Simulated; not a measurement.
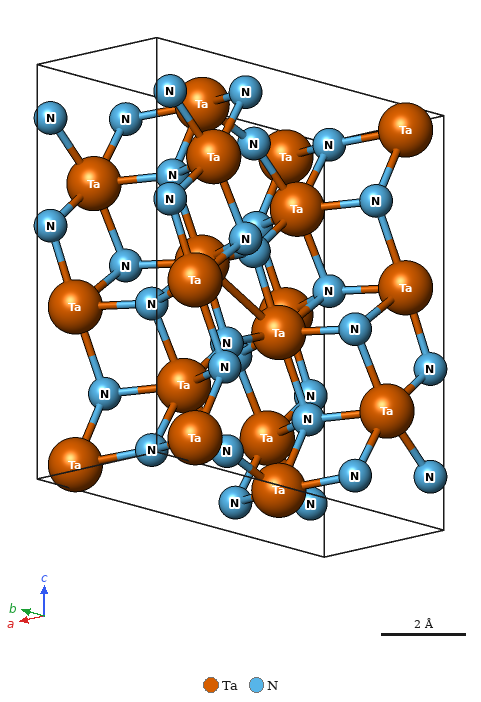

*The structure (ball-and-stick view of the cell 2 times as large as that of the calculation, set on its symmetry axes, seen at an oblique angle).*

## Ta3N5: dielectric-response calculation

System: Ta3N5 (Cmcm, 16 atoms in the cell).
Method: DFT PBE, scalar-relativistic, plane waves, PAW, no spin polarisation.

The structure derives from an entry of the Crystallography Open Database.

Input file:
```yaml
crystal:
  lattice:
    - [1.9404403998, -5.1156816799, 0.0]
    - [1.9404403998, 5.1156816799, 0.0]
    - [0.0, 0.0, 10.2568162177]
  atoms:
    - { symbol: Ta, position: [0.8018460355, 0.1981539645, 0.25] }
    - { symbol: Ta, position: [0.1981539645, 0.8018460355, 0.75] }
    - { symbol: Ta, position: [0.8664577942, 0.1335422058, 0.5596533683] }
    - { symbol: Ta, position: [0.1335422058, 0.8664577942, 0.0596533683] }
    - { symbol: Ta, position: [0.1335422058, 0.8664577942, 0.4403466317] }
    - { symbol: Ta, position: [0.8664577942, 0.1335422058, 0.9403466317] }
    - { symbol: "N", position: [0.2362157221, 0.7637842779, 0.25] }
    - { symbol: "N", position: [0.7637842779, 0.2362157221, 0.75] }
    - { symbol: "N", position: [0.9530704475, 0.0469295525, 0.1200391264] }
    - { symbol: "N", position: [0.0469295525, 0.9530704475, 0.6200391264] }
    - { symbol: "N", position: [0.0469295525, 0.9530704475, 0.8799608736] }
    - { symbol: "N", position: [0.9530704475, 0.0469295525, 0.3799608736] }
    - { symbol: "N", position: [0.6907947977, 0.3092052023, 0.0733387581] }
    - { symbol: "N", position: [0.3092052023, 0.6907947977, 0.5733387581] }
    - { symbol: "N", position: [0.3092052023, 0.6907947977, 0.9266612419] }
    - { symbol: "N", position: [0.6907947977, 0.3092052023, 0.4266612419] }
basis:
  ecutwfc: 420
  ecutrho_ratio: 4
kpoints:
  mp_grid: { grid: [6, 6, 2] }
hamiltonian:
  xc: pbe
scf:
  occupations: { method: fixed }
output:
  forces: true
  stress: false
  eigenvalues: true
dielectric:
  field_mesh: kpoints
```

Run on 4 threads of AMD EPYC (Zen 3), 189 GiB of memory available, shared host.

Launched with:
```bash
dft run input.yaml --threads 4 --pin off --max-ram 10240MiB --backend cpu --events-out ev --progress --plain --runs-dir out
```

Log:
```
Engine: dft, x86_64-unknown-linux-gnu
Pseudopotentials: kind: paw
Pseudopotential: Ta, paw, valence charge 13, recommended cutoff 420 eV (normal), Ta.paw
Pseudopotential: N, paw, valence charge 5, recommended cutoff 420 eV (normal), N.paw
Functional definition: PBE
  parameter kappa = 0.804
  parameter beta = 0.06672455060314922
  exchange = pbe_x(kappa = kappa, mu = beta*pi^2/3)
  correlation = pbe_c(beta = beta)
Crystal: 16 atoms, lattice volume = 203.632 Å³
Basis set: ecut = 420 eV, 3997 PW (Γ), exchange–correlation on 80×80×144 points (8 copies of the dense FFT grid, shifted against one another)
Bands: 80, of which v1, the nominal top of the filled ones, is band 64 counted from 1 (63 counted from 0)
Symmetry: 8 space group operations
k-points: 40 of 72 (irreducible under 1 space group operation, time reversal used)
Non-local potential: Ta, projectors of the file, l = 0: 3, l = 1: 2, l = 2: 2, l = 3: 1
Non-local potential: N, projectors of the file, l = 0: 2, l = 1: 2, l = 2: 1
PAW form: soft (Blöchl's): semilocal exchange-correlation on the pseudo side does not see the compensation charge
PAW one-centre angular grid: Ta, 590 points (default); XC on 64 Gauss nodes
PAW one-centre angular grid: N, 110 points (default); XC on 64 Gauss nodes
Initial density: superposition of atomic densities (neutral atoms: chi_scale 0, normalization atom), corrected by the library's trained network
Initial wavefunctions: pseudopotential atomic-orbital guess
Functional: x = pbe(κ = 0.804, μ = 0.2195149727645171), c = pbe(β = 0.06672455060314922)
SCF iter   1: F=—  HF=-63450.196563 eV  |F-HF|=—  |Δ(HF+E_count)|=         —  Δρ=7.31e-3  dr2=9.35e-2  ethr=1.77e-3  ⟨swp⟩=5.0  Hψ=11044  notcnv=0  defer=553
preconditioner: auto → Resta (q_TF=auto, 2.525 Å⁻¹)  ε∞=7.2  [insulator: Δε(μ)=1.364 eV  Ē_g=9.384 eV  n_scr=56 (ndim 8)  ℏωp=23.3 eV  f_vac=0.061  ε∞_Penn≈7.2]
SCF iter   2: F=—  HF=-63450.180065 eV  |F-HF|=—  |Δ(HF+E_count)|=   1.65e-2  Δρ=3.49e-3  dr2=1.12e-2  ethr=7.31e-5  ⟨swp⟩=2.0  Hψ=5105  notcnv=0  defer=560
SCF iter   3: F=—  HF=-63450.180215 eV  |F-HF|=—  |Δ(HF+E_count)|=   1.50e-4  Δρ=1.64e-3  dr2=3.22e-3  ethr=8.74e-6  ⟨swp⟩=2.2  Hψ=4103  notcnv=0  defer=560
SCF iter   4: F=—  HF=-63450.180485 eV  |F-HF|=—  |Δ(HF+E_count)|=   2.70e-4  Δρ=2.40e-4  dr2=1.06e-4  ethr=2.51e-6  ⟨swp⟩=2.0  Hψ=4314  notcnv=0  defer=560
SCF iter   5: F=—  HF=-63450.180531 eV  |F-HF|=—  |Δ(HF+E_count)|=   4.54e-5  Δρ=1.27e-4  dr2=4.78e-5  ethr=8.29e-8  ⟨swp⟩=2.0  Hψ=4403  notcnv=0  defer=488
SCF iter   6: F=—  HF=-63450.180532 eV  |F-HF|=—  |Δ(HF+E_count)|=   1.26e-6  Δρ=4.40e-5  dr2=4.69e-6  ethr=3.73e-8  ⟨swp⟩=2.0  Hψ=4329  notcnv=0  defer=397
SCF iter   7: F=—  HF=-63450.180464 eV  |F-HF|=—  |Δ(HF+E_count)|=   6.85e-5  Δρ=1.20e-5  dr2=2.92e-7  ethr=3.66e-9  ⟨swp⟩=2.0  Hψ=4384  notcnv=0  defer=397
SCF iter   8: F=—  HF=-63450.180464 eV  |F-HF|=—  |Δ(HF+E_count)|=   4.49e-7  Δρ=2.61e-6  dr2=1.93e-8  ethr=2.28e-10  ⟨swp⟩=2.0  Hψ=4401  notcnv=0  defer=397
SCF iter   9: F=—  HF=-63450.180464 eV  |F-HF|=—  |Δ(HF+E_count)|=   3.03e-8  Δρ=1.77e-6  dr2=7.63e-9  ethr=1.51e-11  ⟨swp⟩=2.0  Hψ=4515  notcnv=0  defer=397
SCF iter  10: F=—  HF=-63450.180464 eV  |F-HF|=—  |Δ(HF+E_count)|=   1.50e-9  Δρ=1.05e-6  dr2=2.74e-9  ethr=5.96e-12  ⟨swp⟩=2.0  Hψ=4395  notcnv=0  defer=397
SCF iter  11: F=—  HF=-63450.180464 eV  |F-HF|=—  |Δ(HF+E_count)|=  8.00e-10  Δρ=4.26e-7  dr2=4.89e-10  ethr=2.14e-12  ⟨swp⟩=2.0  Hψ=4049  notcnv=0  defer=397
SCF iter  12: F=-63450.180464 eV  HF=-63450.180464 eV  |F-HF|=7.28e-12  |Δ(HF+E_count)|=  2.91e-10  Δρ=1.91e-7  dr2=9.98e-11  ethr=1.00e-12  ⟨swp⟩=14.1  Hψ=16469  notcnv=0
SCF 1 converged in 12 iterations: F = -63450.180464 eV  dr2 = 9.98e-11
  greatest PAW one-centre occupation: 0.999 electrons in one spin orbital (limit 2), on the Ta atom at site 5 (counted from 0), in its partial waves of l = 0
```

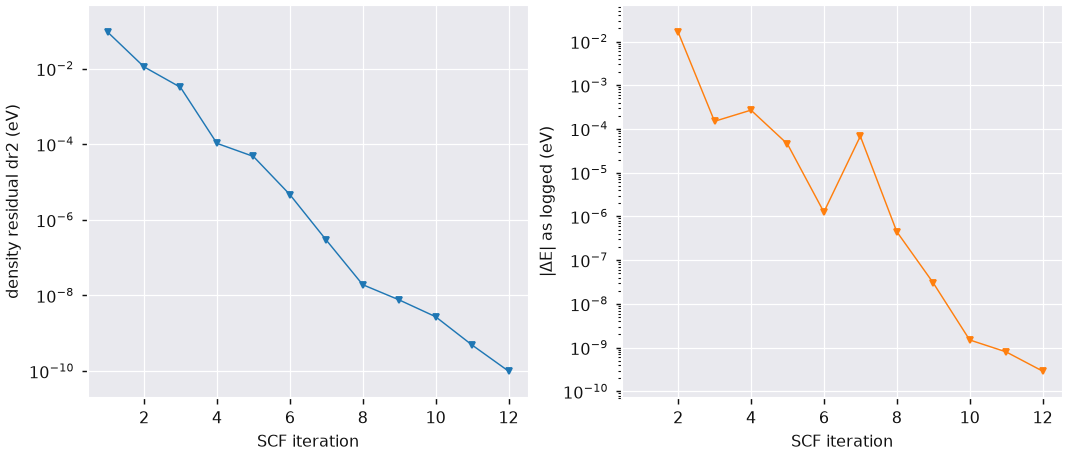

*Convergence of the self-consistent field: density residual dr2 and size of the energy change against the SCF iteration.*

The residual falls at every step.

```
NSCF: frozen V_eff on 2 k-points
DFPT response loops at Γ: preconditioner auto → Resta (q_TF=auto, 2.525 Å⁻¹)  ε∞=6.8 (no band partly filled); β = 1.00, the filter's whole step (`scf.mixing.beta` (0.50) is not read by the response loops at its default; to damp them type it under 1.00, their step now; it binds the ground state too); Broyden in place of MSR1
WARN: field response: the 6×6×2 k-mesh looks too coarse for the field response at k = (0.3333, -0.3333, 0.0000), direct gap 1.502 eV: take ε∞, Z* and everything formed from them as unconverged in the mesh. The response there varies over an interband length of 2.34 Å as this mesh's differences read it, which a coarse mesh reads short; the mesh's real-space period, 23.3 Å, is under 14 times that, 32.8 Å: field_mesh: auto, beside no phonons.dynamical_quadrupoles, solves it inside a basis that this mesh spans and, under method: fd, where it gets none, on a denser mesh; else type a denser kpoints.mp_grid, and compare
SCF converged after 12 iterations
Free energy (F): -63450.180464 eV
Harris-Foulkes:  -63450.180464 eV  (|F-HF|=7.28e-12)
Internal energy: -63450.180464 eV  (E = F + TS)
E sigma→0 (E₀):  -63450.180464 eV
Fermi energy:    11.946233 eV
--- Per-component energies (eV) ---
  E_band       = -990.444640
  E_kinetic    = 3497.806591
  E_local      = -7453.897345  (includes V_loc(G=0)·N_el)
  E_nonlocal   = 544.006926
  E_hartree    = 2639.545299
  E_xc         = -1911.476784
  E_vxc        = -1987.292233  (∫ρ·V_xc dr)
  E_paw        = -51653.233713  (= ΣΔE_a)
  E_vpaw       = -870.161187  (= ΣTr[D̂ρ^β])
  E_aug_tail   = 0.001801  (compensation charges beyond the density's cutoff)
  E_ewald      = -9112.933238
  E_smearing   = -0.000000  (= −TS)
  E_closure    = 0.000000  (closes the sum)
  Σ components = -63450.180464   (vs F -63450.180464, Δ=0.00e0)
--- Forces (eV/Å), atoms counted from 1 ---
  atom   1  Ta     0.00000000     0.00490520     0.00000000
  atom   2  Ta     0.00000000    -0.00490520     0.00000000
  atom   3  Ta     0.00000000    -0.00031223     0.00618795
  atom   4  Ta    -0.00000000     0.00031223     0.00618795
  atom   5  Ta    -0.00000000     0.00031223    -0.00618795
  atom   6  Ta     0.00000000    -0.00031223    -0.00618795
  atom   7  N      0.00000000    -0.00422155     0.00000000
  atom   8  N      0.00000000     0.00422155     0.00000000
  atom   9  N      0.00000000    -0.00189422    -0.00675420
  atom  10  N      0.00000000     0.00189422    -0.00675420
  atom  11  N      0.00000000     0.00189422     0.00675420
  atom  12  N      0.00000000    -0.00189422     0.00675420
  atom  13  N     -0.00000000     0.00065432     0.00196380
  atom  14  N     -0.00000000    -0.00065432     0.00196380
  atom  15  N      0.00000000    -0.00065432    -0.00196380
  atom  16  N     -0.00000000     0.00065432    -0.00196380
  max |Σ_I F_I| component: 1.73e-18 eV/Å
--- Band table (eV; the first three rows and the last of 40) ---
  k-point 0: bands = ["-56.1139", "-56.1133", "-55.9332", "-55.9327", "-55.9087", "-55.9084", "-22.8400", "-22.8216", "-22.7919", "-22.6748", "-22.6655", "-22.6638", "-22.6622", "-22.6226", "-22.4955", "-22.4867", "-22.4631", "-22.4571", "-22.4543", "-22.4461", "-22.4355", "-22.4012", "-22.3412", "-22.3215", "-3.5419", "-2.6721", "-2.4765", "-1.8380", "-1.7218", "-1.6248", "-1.1825", "-1.0712", "-0.8681", "-0.8211", "6.2191", "6.5865", "6.9109", "7.0749", "7.1502", "7.3563", "7.3712", "7.4803", "7.6284", "7.7190", "7.7415", "7.8002", "8.1343", "8.1500", "8.5184", "8.7317", "9.0391", "9.0875", "9.4187", "9.6686", "10.2477", "10.2709", "10.5957", "10.8748", "10.9745", "11.0699", "11.1437", "11.4384", "11.6721", "11.9322", "13.4631", "13.7089", "14.1031", "14.4340", "14.8043", "14.9786", "15.1077", "15.5233", "15.7736", "15.8210", "15.9946", "16.0429", "16.4253", "17.3908", "17.4329", "17.7180"]
  k-point 1: bands = ["-56.1136", "-56.1136", "-55.9329", "-55.9329", "-55.9085", "-55.9085", "-22.8301", "-22.8301", "-22.7556", "-22.7556", "-22.6687", "-22.6687", "-22.6205", "-22.6205", "-22.4763", "-22.4763", "-22.4654", "-22.4654", "-22.4391", "-22.4391", "-22.4316", "-22.4316", "-22.3348", "-22.3348", "-3.2513", "-3.2513", "-2.0697", "-2.0697", "-1.5886", "-1.5886", "-1.0738", "-1.0738", "-0.9226", "-0.9226", "6.5715", "6.5715", "6.7197", "6.7197", "7.1709", "7.1709", "7.2845", "7.2845", "7.7780", "7.7780", "7.9503", "7.9503", "8.1601", "8.1601", "8.6128", "8.6128", "8.8540", "8.8540", "10.1653", "10.1653", "10.2471", "10.2471", "10.7932", "10.7932", "10.9402", "10.9402", "11.2328", "11.2328", "11.4217", "11.4217", "13.6079", "13.6079", "14.4898", "14.4898", "14.6160", "14.6160", "15.4245", "15.4245", "15.5671", "15.5671", "15.9987", "15.9987", "17.0868", "17.0868", "17.6395", "17.6395"]
  k-point 2: bands = ["-56.1136", "-56.1130", "-55.9321", "-55.9318", "-55.9094", "-55.9091", "-22.8393", "-22.8248", "-22.7799", "-22.7008", "-22.6812", "-22.6782", "-22.6675", "-22.6228", "-22.5141", "-22.4995", "-22.4808", "-22.4621", "-22.4505", "-22.4436", "-22.4247", "-22.3990", "-22.3404", "-22.3280", "-3.3039", "-2.4338", "-2.2520", "-1.6692", "-1.5931", "-1.5255", "-1.1129", "-1.0682", "-0.8348", "-0.7814", "6.0621", "6.4242", "6.5978", "6.9504", "7.0788", "7.1679", "7.2416", "7.4600", "7.4722", "7.6195", "7.7063", "7.8031", "7.9386", "8.0399", "8.3268", "8.4882", "9.1058", "9.4057", "9.5240", "10.0196", "10.3277", "10.3753", "10.4995", "10.6573", "10.8096", "10.9928", "11.0820", "11.2814", "11.3729", "11.8329", "13.9927", "14.1426", "14.3402", "14.7174", "14.8456", "15.1152", "15.4047", "15.4340", "15.4634", "15.8157", "15.9163", "16.0922", "16.2091", "16.3898", "16.6981", "16.7286"]
  k-point 39: bands = ["-56.1135", "-56.1135", "-55.9249", "-55.9249", "-55.9166", "-55.9166", "-22.8341", "-22.8341", "-22.6813", "-22.6813", "-22.6717", "-22.6717", "-22.6519", "-22.6519", "-22.5231", "-22.5231", "-22.4997", "-22.4997", "-22.4124", "-22.4124", "-22.3831", "-22.3831", "-22.3675", "-22.3675", "-2.8523", "-2.8523", "-2.1902", "-2.1902", "-1.6904", "-1.6904", "-1.4069", "-1.4069", "-0.8246", "-0.8246", "6.3949", "6.3949", "6.7010", "6.7010", "7.0098", "7.0098", "7.2657", "7.2657", "7.9069", "7.9069", "8.1088", "8.1088", "8.1163", "8.1163", "9.2318", "9.2318", "9.7692", "9.7692", "9.8201", "9.8201", "9.8819", "9.8819", "10.2816", "10.2816", "10.6059", "10.6059", "10.7633", "10.7633", "11.3768", "11.3768", "13.6004", "13.6004", "14.6491", "14.6491", "14.9824", "14.9824", "15.4985", "15.4985", "15.8825", "15.8825", "16.2247", "16.2247", "16.5557", "16.5557", "17.4052", "17.4052"]
--- Dielectric response (ions clamped): 3 representative field directions + reference, on 40 of 72 k-points (Σ response iterations 33) ---
  k mesh reduced under 1 symmetry operation, with k and −k counted as one. Each operation leaves every solved perturbation unchanged. A smaller set is not considered because the run solves the response to a homogeneous field
  ε∞ (high-frequency dielectric tensor):
       10.605290     0.000000     0.000000
        0.000000    10.625794     0.000000
        0.000000     0.000000     9.938239
  Born effective charges Z* (e; rows j = field, columns β = displacement):
    site 0:
         7.18404    0.00000   -0.00000
         0.00000    6.68327    0.00000
        -0.00000    0.00000    8.76432
    site 1:
         7.18404   -0.00000   -0.00000
        -0.00000    6.68327    0.00000
        -0.00000    0.00000    8.76432
    site 2:
         7.31479   -0.00000   -0.00000
         0.00000    7.71635    0.78694
        -0.00000    0.59475    5.77286
    site 3:
         7.31479   -0.00000   -0.00000
         0.00000    7.71635   -0.78694
         0.00000   -0.59475    5.77286
    site 4:
         7.31479   -0.00000    0.00000
        -0.00000    7.71635    0.78694
         0.00000    0.59475    5.77286
    site 5:
         7.31479   -0.00000   -0.00000
         0.00000    7.71635   -0.78694
         0.00000   -0.59475    5.77286
    site 6:
        -6.42709   -0.00000   -0.00000
        -0.00000   -2.66715    0.00000
        -0.00000    0.00000   -4.12987
    site 7:
        -6.42709   -0.00000   -0.00000
         0.00000   -2.66715    0.00000
        -0.00000    0.00000   -4.12987
    site 8:
        -1.06962   -0.00000   -0.00000
         0.00000   -6.31425   -0.69168
        -0.00000   -1.50136   -4.81701
    site 9:
        -1.06962    0.00000   -0.00000
         0.00000   -6.31425    0.69168
        -0.00000    1.50136   -4.81701
    site 10:
        -1.06962   -0.00000    0.00000
         0.00000   -6.31425   -0.69168
        -0.00000   -1.50136   -4.81701
    site 11:
        -1.06962   -0.00000   -0.00000
        -0.00000   -6.31425    0.69168
        -0.00000    1.50136   -4.81701
    site 12:
        -6.62365    0.00000   -0.00000
        -0.00000   -3.41016    0.39752
        -0.00000    0.12338   -3.27308
    site 13:
        -6.62365    0.00000    0.00000
         0.00000   -3.41016   -0.39752
        -0.00000   -0.12338   -3.27308
    site 14:
        -6.62365   -0.00000   -0.00000
        -0.00000   -3.41016    0.39752
        -0.00000    0.12338   -3.27308
    site 15:
        -6.62365    0.00000    0.00000
        -0.00000   -3.41016   -0.39752
         0.00000   -0.12338   -3.27308
  Z* charge neutrality: 5.943e-5 e pre-enforcement
  k-mesh period / interband length: 23.3 Å / 2.34 Å = 9.94 at k = (0.3333, -0.3333, 0.0000), direct gap 1.502 eV — UNDER 14: by this measure the k-mesh is too coarse for the response
```

Summary:

| quantity | value |
| --- | --- |
| outcome | converged |
| space group (tolerance 0.01 Å) | Cmcm (63) |
| electrons treated | 128 |
| free energy | −63450.1805 eV |
| Fermi energy | 11.946 eV |
| gap on the k-point mesh | 1.29 eV |
| largest force (length of the vector) | 0.007 eV/Å |
| ε∞ (xx, yy, zz) | 10.61, 10.63, 9.94 |
| Born charges (mean of the diagonal) | Ta1, Ta2 (7.54 e); Ta3, Ta4, Ta5, Ta6 (6.93 e); N13, N14, N15, N16 (−4.44 e); N7, N8 (−4.41 e); N9, N10, N11, N12 (−4.07 e) |
| wall time | 7.9 min (CPU time 29 min) |
| peak memory | 2.6 GiB |

Warnings of the run: the k-point mesh is coarse for the field response. Spin–orbit coupling is left out, which matters for Ta.
